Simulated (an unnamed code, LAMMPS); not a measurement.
# Glassy 57SiO2-27Al2O3-16BaO (mol %) (149 atoms): a short ab initio trajectory

Aim: follow glassy 57SiO2-27Al2O3-16BaO (mol %) (149 atoms) for a short time with forces from DFT, then look at structure and electrons in the last frame.

Main program and level: unnamed code; Kohn-Sham DFT, PBE, PAW (set soft_2), plane waves.

### 1. Set-up

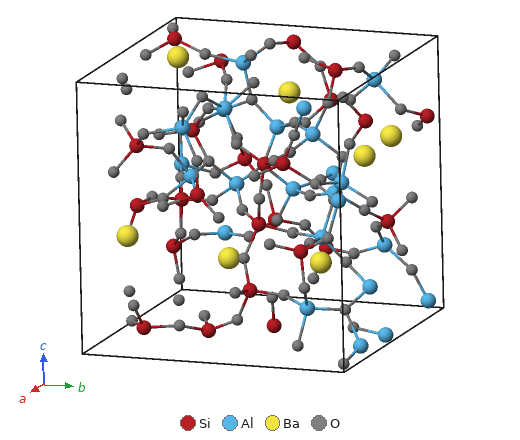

The starting structure, seen slightly off an axis (silicon red, aluminium blue, barium yellow, oxygen grey). Bonds to atoms that aren't drawn are left out. Some periodic images of atoms are drawn too.

The cell holds 149 atoms: 25 Si, 24 Al, 7 Ba and 93 O. Its edges and angles: a = 12.759 Å, b = 12.759 Å, c = 12.759 Å, α = 90.0°, β = 90.0°, γ = 90.0°. 149 atoms (25 Si, 24 Al, 7 Ba, 93 O) placed at random at 3.04 g/cm³, melted at 4000 K for 10 ps at fixed volume with the Morse and Coulomb pair potential with partial charges (Pedone, Malavasi, Menziani, Cormack and Segre, J. Phys. Chem. B 110, 11780 (2006)). Quenched from 4000 K to 300 K at 25 K/ps and fixed volume, held 5 ps.

What the set-up can't give: The quench rate of 25 K/ps far exceeds what a furnace or splat quench reaches, so expect more defects and frozen-in strain than in a real sample. The starting topology of bonds comes from the classical model. Only the Γ point is sampled, in a cell whose shortest periodic width is 13 Å. Spin–orbit coupling is left out, which matters for the levels of the heavy elements.

### 2. Making the structure

A classical potential supplies the starting structure, since it reaches far longer times than DFT.

This step: classical MD, Morse and Coulomb pair potential with partial charges (Pedone, Malavasi, Menziani, Cormack and Segre, J. Phys. Chem. B 110, 11780 (2006)) (LAMMPS 22 Jul 2025 - Update 4).

The input, in.lmp:

```
# melt-quench of Si25Al24Ba7O93
units metal
atom_style charge
boundary p p p
region box block 0 12.7591 0 12.7591 0 12.7591
create_box 4 box
mass 1 28.0850   # Si
mass 2 26.9815   # Al
mass 3 137.3270   # Ba
mass 4 15.9990   # O
create_atoms 1 random 25 254758 NULL overlap 1.5 maxtry 2000
create_atoms 2 random 24 254765 NULL overlap 1.5 maxtry 2000
create_atoms 3 random 7 254772 NULL overlap 1.5 maxtry 2000
create_atoms 4 random 93 254779 NULL overlap 1.5 maxtry 2000
pair_style hybrid/overlay pedone 5.5 coul/long 8.0
pair_coeff * * coul/long
pair_coeff 1 4 pedone 0.340554 2.006700 2.100000 1   # Si-O
pair_coeff 2 4 pedone 0.361581 1.900442 2.164818 0.9   # Al-O
pair_coeff 3 4 pedone 0.065011 1.547596 3.393410 5   # Ba-O
pair_coeff 4 4 pedone 0.042395 1.379316 3.618701 22   # O-O
set type 1 charge 2.4
set type 2 charge 1.8
set type 3 charge 1.2
set type 4 charge -1.2
kspace_style pppm 1.0e-4
neigh_modify delay 0 every 1 check yes
thermo_style custom step time temp pe press density
thermo_modify norm yes
timestep 0.002
thermo 100
min_style cg
minimize 1e-4 1e-4 200 2000
reset_timestep 0
velocity all create 4000 254759 mom yes dist gaussian
# [... 11 lines left out ...]
fix md all nvt temp 4000 300 0.2
run 74000 post no
unfix md
thermo 1250
fix md all nvt temp 300 300 0.2
run 2500 post no
unfix md
write_dump all custom glass.dump id type xs ys zs modify sort id
```

The run is started by

```console
lmp -in in.lmp -log none -nocite
```

Numbers of over 12 decimals in the logs are rounded to 6 here.

Output:

```text
LAMMPS (22 Jul 2025 - Update 4)
Created orthogonal box = (0 0 0) to (12.7591 12.7591 12.7591)
Created 25 atoms
Created 24 atoms
Created 7 atoms
Created 93 atoms
PPPM initialization ...
  G vector (1/distance) = 0.38838265
  grid = 15 15 15
  estimated relative force accuracy = 4.2161749e-05
   Step          Time           Temp          PotEng         Press         Density
         0   0              0              0.28720872     679301.66      3.0369956
        90   0.18           0             -14.812992     -8023.3274      3.0369956
Minimization stats:
  Stopping criterion = energy tolerance
  Energy initial, next-to-last, final =
     0.287208715226031  -14.8118138279454  -14.8129919899879
  Force two-norm initial, final = 421.04709 3.5407867
  Iterations, force evaluations = 90 113
   Step          Time           Temp          PotEng         Press         Density
         0   0              4000          -14.812992      31326.725      3.0369956
       500   1              1985.6343     -14.629519     -10322.221      3.0369956
      1000   2              1964.0458     -14.683893     -1459.9136      3.0369956
   Step          Time           Temp          PotEng         Press         Density
      1000   2              1964.0458     -14.683893     -1459.9136      3.0369956
      1666   3.332          3999.5641     -14.233615      14472.426      3.0369956
      2499   4.998          3994.3537     -14.300726      25325.823      3.0369956
      3332   6.664          4239.9034     -14.339774      25624.032      3.0369956
      4165   8.33           4030.0212     -14.330994      2197.3824      3.0369956
      4998   9.996          4469.1607     -14.349166      11843.956      3.0369956
      5831   11.662         3815.6924     -14.309444     -21744.892      3.0369956
[... 1 line left out ...]
   Step          Time           Temp          PotEng         Press         Density
[... 11 lines left out ...]
     80000   160            287.50934     -14.989959     -37586.493      3.0369956
   Step          Time           Temp          PotEng         Press         Density
     80000   160            287.50934     -14.989959     -37586.493      3.0369956
     81250   162.5          296.66062     -14.98817      -35966.84       3.0369956
     82500   165            307.18107     -14.989469     -32809.911      3.0369956
```

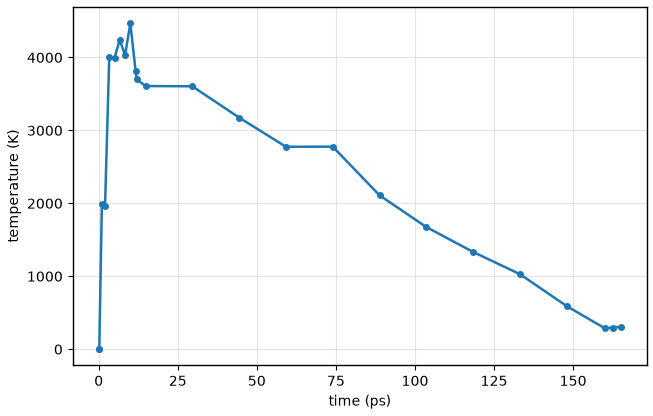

Temperature against time.

### 3. Dynamics at 900 K

A Nosé–Hoover thermostat steers the temperature while disturbing the dynamics little. The time step is 1.0 fs.

The input, input.yaml:

```yaml
crystal:
  lattice:
    - [12.7591, 0.0, 0.0]
    - [0.0, 12.7591, 0.0]
    - [0.0, 0.0, 12.7591]
  atoms:
    - { symbol: Si, position: [0.40445, 0.16267, 0.43827] }
    - { symbol: Si, position: [0.801, 0.14828, 0.72895] }
    - { symbol: Si, position: [0.16423, 0.42629, 0.32439] }
    - { symbol: Si, position: [0.27396, 0.09871, 0.99365] }
    - { symbol: Si, position: [0.89707, 0.41423, 0.58932] }
    - { symbol: Si, position: [0.45559, 0.5258, 0.01046] }
    - { symbol: Si, position: [0.67217, 0.58575, 0.66039] }
    - { symbol: Si, position: [0.01274, 0.56109, 0.19372] }
    - { symbol: Si, position: [0.76419, 0.5558, 0.21558] }
    - { symbol: Si, position: [0.87214, 0.73477, 0.71927] }
    - { symbol: Si, position: [0.0909, 0.28665, 0.52109] }
    - { symbol: Si, position: [0.88958, 0.80232, 0.40472] }
    - { symbol: Si, position: [0.39511, 0.7581, 0.95095] }
    - { symbol: Si, position: [0.0498, 0.46776, 0.95364] }
    - { symbol: Si, position: [0.6683, 0.97556, 0.84433] }
    - { symbol: Si, position: [0.62765, 0.07877, 0.46338] }
    - { symbol: Si, position: [0.63584, 0.54577, 0.42865] }
    - { symbol: Si, position: [0.30246, 0.08771, 0.23723] }
    - { symbol: Si, position: [0.49049, 0.24325, 0.71856] }
    - { symbol: Si, position: [0.89934, 0.199, 0.08668] }
    - { symbol: Si, position: [0.01759, 0.17677, 0.85694] }
    - { symbol: Si, position: [0.08206, 0.6187, 0.75914] }
    - { symbol: Si, position: [0.09677, 0.9912, 0.72777] }
    - { symbol: Si, position: [0.25425, 0.89139, 0.37064] }
    - { symbol: Si, position: [0.74037, 0.38458, 0.05051] }
    - { symbol: Al, position: [0.27124, 0.3589, 0.92237] }
    - { symbol: Al, position: [0.1731, 0.82108, 0.86839] }
    - { symbol: Al, position: [0.28051, 0.48651, 0.69695] }
    - { symbol: Al, position: [0.01725, 0.59638, 0.4716] }
    - { symbol: Al, position: [0.4509, 0.39226, 0.52221] }
    - { symbol: Al, position: [0.79444, 0.98674, 0.04755] }
    - { symbol: Al, position: [0.92954, 0.84203, 0.94472] }
    [... 111 atom lines left out ...]
    - { symbol: O, position: [0.97363, 0.66298, 0.69367] }
    - { symbol: O, position: [0.82088, 0.83797, 0.64011] }
    - { symbol: O, position: [0.16028, 0.04919, 0.00211] }
    - { symbol: O, position: [0.07526, 0.50564, 0.28916] }
    - { symbol: O, position: [0.34753, 0.83986, 0.43112] }
    - { symbol: O, position: [0.57071, 0.01037, 0.91233] }
kpoints:
  mp_grid: { grid: [1, 1, 1] }
hamiltonian:
  xc: pbe
scf:
  occupations: { method: fermi_dirac, width: 0.078 }
output:
  forces: true
  stress: true
md:
  timestep: 1.0
  n_steps: 84
  ensemble: nvt_nose_hoover
  temperature: 900
  initial_velocities: maxwell_boltzmann
  seed: 4107
```

The run is started by

```console
dft run input.yaml --threads 4 --pin off --max-ram 8192MiB --backend cpu --events-out ev --progress --plain --runs-dir out
```

Output:

```text
Warning: md: disabling space-group detection — thermal motion breaks the input geometry's symmetry, so no spatial operation reduces the k-mesh or symmetrises the density; time reversal is kept, so that k and −k are solved as one point where they differ and the mesh holds both, and exact exchange and, on two spinor components, a DFT+U term hold to it where the run has them: [...]
Warning: output.stress: scf.convergence.dr2_threshold = 1e-7 eV (the SCF's general default) is looser than the 1.08e-8 eV advised for a printed stress (1e-10 eV for each atom of the cell: 149, of which 108 are counted). What an SCF threshold leaves in a stress goes as its square root, and in the free energy as the threshold itself, and one threshold admits the most on a small cell: [...]
Engine: dft, aarch64-unknown-linux-gnu
Pseudopotentials: kind: paw
Pseudopotential: Si, paw, valence charge 4, recommended cutoff 420 eV (normal), Si.paw
Pseudopotential: Al, paw, valence charge 3, recommended cutoff 420 eV (normal), Al.paw
Pseudopotential: Ba, paw, valence charge 10, recommended cutoff 420 eV (normal), Ba.paw
Pseudopotential: O, paw, valence charge 6, recommended cutoff 420 eV (normal), O.paw
[... 5 lines on functional and potentials left out ...]
Crystal: 149 atoms, lattice volume = 2077.113 Å³
Basis set: ecut = 420 eV, 40651 PW (Γ), exchange–correlation on 180×180×180 points (8 copies of the dense FFT grid, shifted against one another)
Bands: 549, of which v1, the nominal top of the filled ones, is band 400 counted from 1 (399 counted from 0)
Symmetry: 1 space group operations
k-points: 1
[... 9 lines on functional and potentials left out ...]
Initial density: superposition of atomic densities (neutral atoms: chi_scale 0, normalization atom), corrected by the library's trained network
Initial wavefunctions: pseudopotential atomic-orbital guess
Functional: x = pbe(κ = 0.804, μ = 0.219515), c = pbe(β = 0.066725)
SCF iter   1: F=—  HF=-123391.476856 eV  |F-HF|=—  |Δ(HF+E_count)|=         —  Δρ=2.09e-3  dr2=1.56e-1  ethr=1.77e-3  ⟨swp⟩=6.0  Hψ=2622  notcnv=0  defer=113
preconditioner: auto → Resta (q_TF=auto, 2.327 Å⁻¹)  ε∞=3.4  [insulator: Δε(μ)=3.122 eV  Ē_g=14.826 eV  σ=0.078 eV  W_gap=1.00  n_scr=460 (ndim 8)  ℏωp=22.8 eV  f_vac=0.108  D(μ)=0.00/eV (n_scr^D=0)  ε∞_Penn≈3.4]
SCF iter   2: F=—  HF=-123391.476383 eV  |F-HF|=—  |Δ(HF+E_count)|=   4.72e-4  Δρ=1.15e-3  dr2=4.34e-2  ethr=1.95e-5  ⟨swp⟩=2.0  Hψ=881  notcnv=0  defer=113
SCF iter   3: F=—  HF=-123391.477374 eV  |F-HF|=—  |Δ(HF+E_count)|=   9.91e-4  Δρ=5.98e-4  dr2=1.21e-2  ethr=5.43e-6  ⟨swp⟩=2.0  Hψ=719  notcnv=0  defer=113
SCF iter   4: F=—  HF=-123391.475814 eV  |F-HF|=—  |Δ(HF+E_count)|=   1.56e-3  Δρ=1.82e-4  dr2=8.82e-4  ethr=1.51e-6  ⟨swp⟩=2.0  Hψ=720  notcnv=0  defer=113
SCF iter   5: F=—  HF=-123391.475940 eV  |F-HF|=—  |Δ(HF+E_count)|=   1.26e-4  Δρ=1.24e-4  dr2=2.71e-4  ethr=1.10e-7  ⟨swp⟩=2.0  Hψ=798  notcnv=0  defer=113
SCF iter   6: F=—  HF=-123391.475917 eV  |F-HF|=—  |Δ(HF+E_count)|=   2.27e-5  Δρ=3.56e-5  dr2=2.73e-5  ethr=3.38e-8  ⟨swp⟩=2.0  Hψ=798  notcnv=0  defer=113
SCF iter   7: F=—  HF=-123391.476233 eV  |F-HF|=—  |Δ(HF+E_count)|=   3.17e-4  Δρ=1.33e-5  dr2=4.09e-6  ethr=3.41e-9  ⟨swp⟩=3.0  Hψ=941  notcnv=0  defer=142
SCF iter   8: F=—  HF=-123391.476236 eV  |F-HF|=—  |Δ(HF+E_count)|=   2.87e-6  Δρ=1.01e-5  dr2=1.77e-6  ethr=5.11e-10  ⟨swp⟩=2.0  Hψ=787  notcnv=0  defer=142
SCF iter   9: F=-123391.476236 eV  HF=-123391.476236 eV  |F-HF|=4.23e-8  |Δ(HF+E_count)|=   8.07e-8  Δρ=2.11e-6  dr2=9.65e-8  ethr=1.25e-11  ⟨swp⟩=3.0  Hψ=1893  notcnv=0
SCF 1 converged in 9 iterations: F = -123391.476236 eV  dr2 = 9.65e-8
  greatest PAW one-centre occupation: 0.955 electrons in one spin orbital (limit 2), on the Ba atom at site 53 (counted from 0), in its partial waves of l = 0
md step     0: t =     0.00 fs  T =   900.0 K  F+E_penalty+E_count = -123391.47623618 eV  E_kin = 17.217432 eV  conserved = -123374.25880432 eV  P_inst = 4.7722 GPa  (9 SCF iters)
[... from here on, the SCF cycles and remarks between the steps are left out ...]
md step     1: t =     1.00 fs  T =   906.9 K  F+E_penalty+E_count = -123391.61153964 eV  E_kin = 17.350360 eV  conserved = -123374.26117667 eV  P_inst = 4.6940 GPa  (9 SCF iters)
md step     2: t =     2.00 fs  T =   907.7 K  F+E_penalty+E_count = -123391.62831168 eV  E_kin = 17.365629 eV  conserved = -123374.26265165 eV  P_inst = 4.5705 GPa  (9 SCF iters)
md step     3: t =     3.00 fs  T =   901.2 K  F+E_penalty+E_count = -123391.50257201 eV  E_kin = 17.239677 eV  conserved = -123374.26281151 eV  P_inst = 4.4065 GPa  (9 SCF iters)
md step     4: t =     4.00 fs  T =   887.0 K  F+E_penalty+E_count = -123391.23073904 eV  E_kin = 16.969078 eV  conserved = -123374.26152349 eV  P_inst = 4.2057 GPa  (9 SCF iters)
md step     5: t =     5.00 fs  T =   866.3 K  F+E_penalty+E_count = -123390.83167728 eV  E_kin = 16.572568 eV  conserved = -123374.25897044 eV  P_inst = 3.9706 GPa  (5 SCF iters)
md step     6: t =     6.00 fs  T =   841.0 K  F+E_penalty+E_count = -123390.34387108 eV  E_kin = 16.088262 eV  conserved = -123374.25559282 eV  P_inst = 3.7025 GPa  (4 SCF iters)
[...]
md step    11: t =    11.00 fs  T =   734.9 K  F+E_penalty+E_count = -123388.29910071 eV  E_kin = 14.058418 eV  conserved = -123374.24576247 eV  P_inst = 1.9362 GPa  (4 SCF iters)
md step    12: t =    12.00 fs  T =   728.7 K  F+E_penalty+E_count = -123388.17949389 eV  E_kin = 13.939741 eV  conserved = -123374.24715016 eV  P_inst = 1.5310 GPa  (4 SCF iters)
md step    13: t =    13.00 fs  T =   726.9 K  F+E_penalty+E_count = -123388.14471071 eV  E_kin = 13.905790 eV  conserved = -123374.24915571 eV  P_inst = 1.1274 GPa  (4 SCF iters)
md step    14: t =    14.00 fs  T =   727.9 K  F+E_penalty+E_count = -123388.16177767 eV  E_kin = 13.924148 eV  conserved = -123374.25123917 eV  P_inst = 0.7349 GPa  (4 SCF iters)
md step    15: t =    15.00 fs  T =   729.8 K  F+E_penalty+E_count = -123388.19621922 eV  E_kin = 13.960798 eV  conserved = -123374.25295024 eV  P_inst = 0.3620 GPa  (4 SCF iters)
md step    16: t =    16.00 fs  T =   731.1 K  F+E_penalty+E_count = -123388.21915921 eV  E_kin = 13.987137 eV  conserved = -123374.25401499 eV  P_inst = 0.0154 GPa  (4 SCF iters)
md step    17: t =    17.00 fs  T =   731.0 K  F+E_penalty+E_count = -123388.21167254 eV  E_kin = 13.984301 eV  conserved = -123374.25436430 eV  P_inst = -0.3008 GPa  (4 SCF iters)
md step    18: t =    18.00 fs  T =   728.9 K  F+E_penalty+E_count = -123388.16600745 eV  E_kin = 13.944432 eV  conserved = -123374.25409341 eV  P_inst = -0.5848 GPa  (3 SCF iters)
md step    19: t =    19.00 fs  T =   725.0 K  F+E_penalty+E_count = -123388.08432920 eV  E_kin = 13.869514 eV  conserved = -123374.25337583 eV  P_inst = -0.8369 GPa  (4 SCF iters)
md step    20: t =    20.00 fs  T =   719.7 K  F+E_penalty+E_count = -123387.97612324 eV  E_kin = 13.768843 eV  conserved = -123374.25239503 eV  P_inst = -1.0592 GPa  (9 SCF iters)
md step    21: t =    21.00 fs  T =   713.8 K  F+E_penalty+E_count = -123387.85527332 eV  E_kin = 13.656134 eV  conserved = -123374.25131960 eV  P_inst = -1.2550 GPa  (4 SCF iters)
md step    22: t =    22.00 fs  T =   708.1 K  F+E_penalty+E_count = -123387.73727797 eV  E_kin = 13.546728 eV  conserved = -123374.25031485 eV  P_inst = -1.4278 GPa  (4 SCF iters)
md step    23: t =    23.00 fs  T =   703.3 K  F+E_penalty+E_count = -123387.63652227 eV  E_kin = 13.454849 eV  conserved = -123374.24955959 eV  P_inst = -1.5816 GPa  (4 SCF iters)
[...]
md step    77: t =    77.00 fs  T =   879.3 K  F+E_penalty+E_count = -123389.70416957 eV  E_kin = 16.820993 eV  conserved = -123374.25351496 eV  P_inst = 0.8526 GPa  (4 SCF iters)
md step    78: t =    78.00 fs  T =   881.9 K  F+E_penalty+E_count = -123389.72113032 eV  E_kin = 16.872018 eV  conserved = -123374.25304398 eV  P_inst = 0.7515 GPa  (4 SCF iters)
md step    79: t =    79.00 fs  T =   882.2 K  F+E_penalty+E_count = -123389.69249488 eV  E_kin = 16.877301 eV  conserved = -123374.25250299 eV  P_inst = 0.6478 GPa  (3 SCF iters)
md step    80: t =    80.00 fs  T =   880.5 K  F+E_penalty+E_count = -123389.62546893 eV  E_kin = 16.843814 eV  conserved = -123374.25203003 eV  P_inst = 0.5435 GPa  (9 SCF iters)
md step    81: t =    81.00 fs  T =   877.0 K  F+E_penalty+E_count = -123389.52657810 eV  E_kin = 16.777981 eV  conserved = -123374.25165543 eV  P_inst = 0.4403 GPa  (4 SCF iters)
md step    82: t =    82.00 fs  T =   872.2 K  F+E_penalty+E_count = -123389.40106936 eV  E_kin = 16.685053 eV  conserved = -123374.25132197 eV  P_inst = 0.3394 GPa  (4 SCF iters)
md step    83: t =    83.00 fs  T =   866.1 K  F+E_penalty+E_count = -123389.25370539 eV  E_kin = 16.569858 eV  conserved = -123374.25092803 eV  P_inst = 0.2417 GPa  (4 SCF iters)
md step    84: t =    84.00 fs  T =   859.3 K  F+E_penalty+E_count = -123389.09018298 eV  E_kin = 16.438150 eV  conserved = -123374.25039638 eV  P_inst = 0.1478 GPa  (9 SCF iters)
SCF converged after 9 iterations
Free energy (F): -123389.090183 eV
Harris-Foulkes:  -123389.090183 eV  (|F-HF|=1.46e-8)
Internal energy: -123389.090183 eV  (E = F + TS)
E sigma→0 (E₀):  -123389.090183 eV
Entropy (-TS):   -0.000000 eV (-0.000 meV/atom)
Fermi energy:    5.999791 eV
--- Per-component energies (eV) ---
  E_band       = -2744.139585
  E_kinetic    = 19410.011415
  E_local      = -48565.552178  (includes V_loc(G=0)·N_el)
  E_nonlocal   = 5687.561294
  E_hartree    = 18090.582174
  E_xc         = -10442.507874
  E_vxc        = -11661.491205  (∫ρ·V_xc dr)
  E_paw        = -75382.691625  (= ΣΔE_a)
  E_vpaw       = -3796.064632  (= ΣTr[D̂ρ^β])
  E_aug_tail   = 0.234335  (compensation charges beyond the density's cutoff)
  E_ewald      = -32186.727722
  E_smearing   = -0.000000  (= −TS)
  E_closure    = 0.000000  (closes the sum)
  Σ components = -123389.090183   (vs F -123389.090183, Δ=0.00e0)
--- Forces (eV/Å), atoms counted from 1 ---
  atom   1  Si    -2.59421588     0.95305028     1.42973074
  atom   2  Si    -0.31732665     3.20417023     0.83173275
  atom   3  Si     3.41907557    -1.07234485     0.61042848
  atom   4  Si    -1.30257918    -0.27477986    -0.73140751
  atom   5  Si    -1.56640372    -0.51055575     0.62267189
  atom   6  Si     1.58519311    -0.97444780     1.12249384
  atom   7  Si     2.50369598     0.74475267    -2.12158830
  atom   8  Si    -1.33054850     2.55785987    -0.55263450
  atom   9  Si     0.71959822     1.63312336    -1.61566439
  atom  10  Si    -1.05754622     0.04663266     1.17338904
  atom  11  Si    -2.79029888     0.35367440    -3.23421309
  atom  12  Si    -0.36927615    -2.61798011    -0.59843571
  atom  13  Si     0.54961207     0.77162026    -0.62100801
  atom  14  Si    -1.00630709    -0.79035461    -2.24823896
[...]
atom 148  O     -1.90953921     1.29966081    -0.84831514
  atom 149  O      1.39040401     0.08983385     0.48394923
  max |Σ_I F_I| component: 9.71e-5 eV/Å
--- Stress (GPa, compression-positive) ---
       -2.717141      -1.409665       0.034950
       -1.409661       2.058847      -0.450975
        0.034954      -0.450975      -1.451309
  P = ⅓ Tr σ = -0.7032 GPa (-7.032 kbar)
--- MD trajectory: 84 steps, t = 0.0 → 84.0 fs ---
  final state: T = 859.3 K   F+E_penalty+E_count = -123389.09018298 eV   E_kin = 16.438150 eV
  conserved energy: peak-to-peak 1.736e-2 eV (1.165e-4 eV/atom) over 84.0 fs
```

The job ended after 26 min (4 threads of Arm Neoverse V2, shared host; peak memory 3.5 GiB; 1.7 h of CPU time).

The column dr2 measures how far the density is from self-consistency, as an energy; F and HF (Harris–Foulkes) agree once it is small.

The program notes that the SCF threshold is loose for the stress and it switched symmetry off.

[end of part 1 of 3]

[Logs are printed without paths, hosts, clocks, repeated set-up lines and the standing remarks that a program may print on its own settings, such as how far it seeks lower states.]

[Hosts, paths, dates, database ids (printed as entryN), source tags and the programs' standing remarks are cut or masked in the printed files.]
